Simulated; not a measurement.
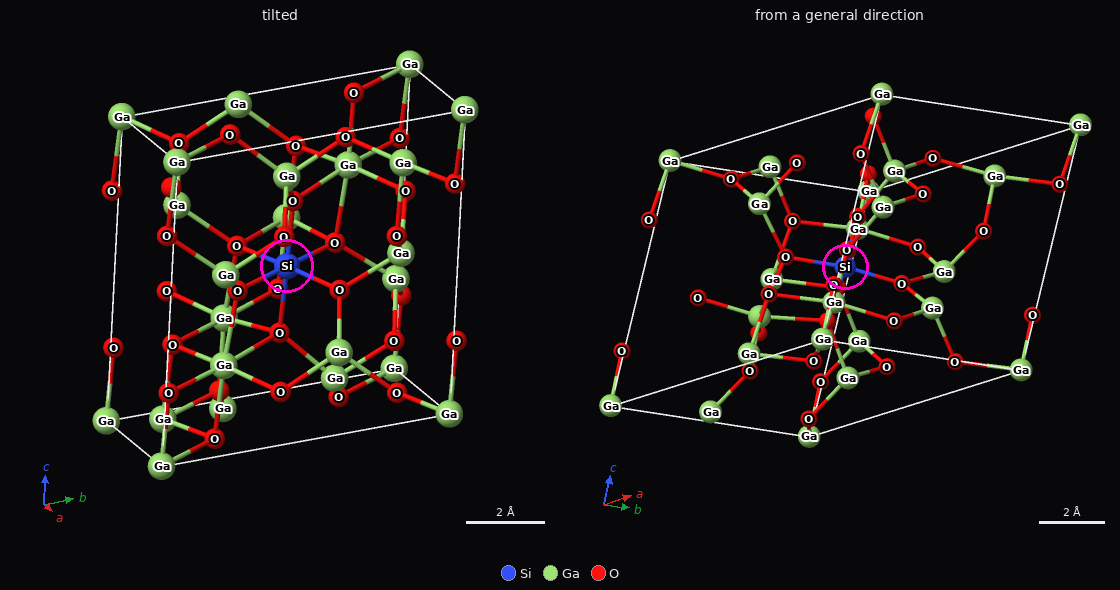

The figure gives a ball-and-stick picture of the atoms, viewed slightly off an axis and from a general direction. The edges of the supercell are marked. The host is Ga2O3, in a cell of 40 sites, and the cell is neutral. A ring marks the defect's site.

Name the defect and give its surroundings.

Silicon on a gallium site (a substitutional impurity). It is bonded to six O in a distorted octahedral arrangement at about 1.8 to 1.9 Å.

Results below were computed with DFT PBE, scalar-relativistic, plane waves, PAW; the settings were 420 eV cutoff, k-point mesh 2×2×2, Gaussian smearing of 0.01 eV, collinear spins.

Is there a net spin in the supercell?

No net moment in this solution; with an odd number of electrons that comes from partly filled bands.

The atoms were relaxed in the host's cell with DFT PBE, scalar-relativistic, plane waves, PAW.

Cost: the PBE relaxation behind this (40 atoms in its input) took 10 min (wall time) on 4 threads of AMD EPYC (Zen 3), with a peak memory of 2.2 GiB. The machine was shared, and the program was a development build.
